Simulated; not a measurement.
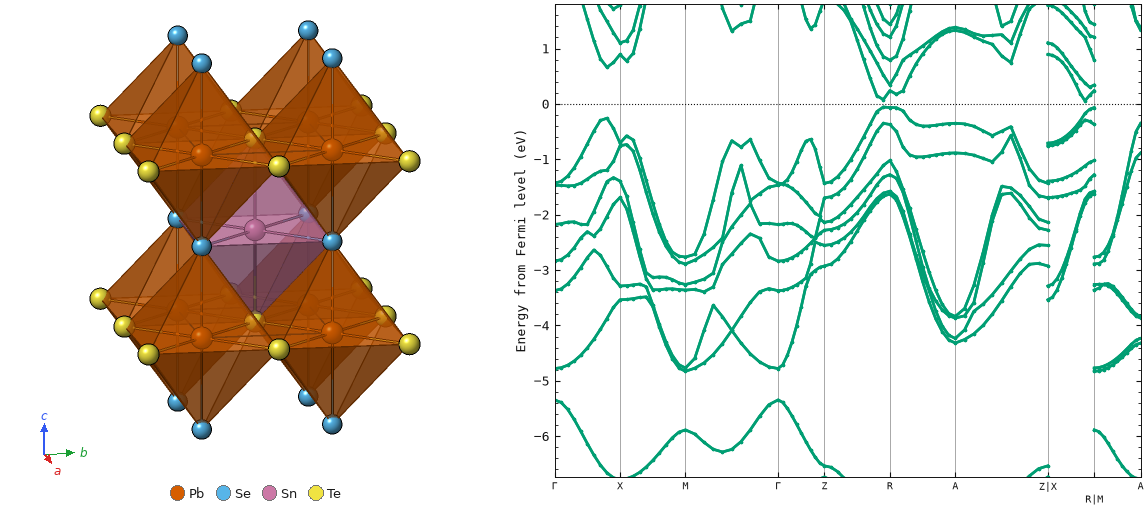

Band structure, beside the structure. Energies are counted from the Fermi level, put mid-gap where there is a gap.

System: SnTePbSe, space group P4/mmm (No. 123), 4 atoms in the cell, SnTePbSe type; a = 4.49 Å, b = 4.49 Å, c = 6.33 Å, α = 90.00°, β = 90.00°, γ = 90.00°.

Method: DFT PBEsol, spin-orbit coupling, plane waves, PAW, 6×6×4 k mesh, 420 eV cutoff, Gaussian smearing of 0.05 eV.

What does the band structure say about the gap?

Answer. A semiconductor. The gap along this path is 0.11 eV, from the valence-band top between Z and R to the conduction-band bottom between X and R; the smallest direct gap, between Z and R, is only slightly larger at 0.13 eV. It is not wide against the smearing used.

What are the direct gaps at R, X and A?

Answer. The direct gaps are 0.31 eV at R, 1.60 eV at X and 1.68 eV at A.

The PBEsol single point with spin-orbit coupling behind this (4 atoms in its input) needed 61 s on 8 threads of Arm Neoverse V2, with a peak memory of 2.1 GiB. The host was shared, and the program was a development build.
